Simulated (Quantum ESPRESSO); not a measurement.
# Zone-centre vibrations of BAs

BAs (space group F4̄3m, No. 216); a = 4.732 Å. Zone-centre modes computed with LDA in Quantum ESPRESSO (a plane-wave cutoff of 1197 eV and 12 × 12 × 12 k-points), at the computed lattice constants. Each line is drawn with a width of 8 cm⁻¹, chosen for the plot; the lines are those of transverse modes, and the longitudinal ones of polar modes lie higher.

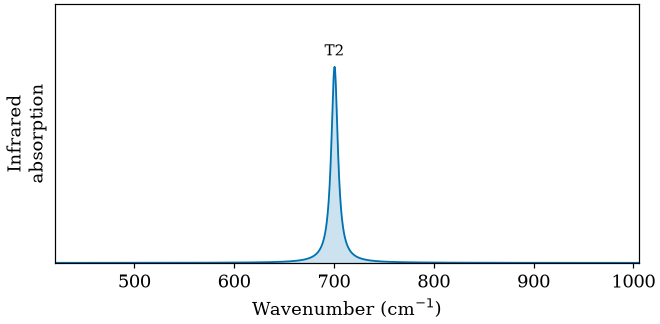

With two atoms in the primitive cell there are 3 optical modes. The two transverse ones lie at 700.6 cm⁻¹; the longitudinal one is lifted by its electric field.

Wall times in the study that this comes from, which may hold more runs than are used here (LDA, BAs, 2 atoms, k-mesh 12×12×12, cutoff 88 Ry), on shared hosts:

| program | run | hardware | wall time |
| --- | --- | --- | --- |
| Quantum ESPRESSO's pw.x | SCF | 4 MPI ranks of Arm Neoverse V2 | 9 s |
| Quantum ESPRESSO's ph.x | phonons by linear response | 4 MPI ranks of Arm Neoverse V2 | 3 min |
| Quantum ESPRESSO's dynmat.x | zone-centre modes, IR and Raman | 1 thread of Arm Neoverse V2 | 0.48 s |

Each time is that of one step. Some steps read the files of earlier runs, which need not all be listed here.

[This study's Quantum ESPRESSO runs used version 7.5.]
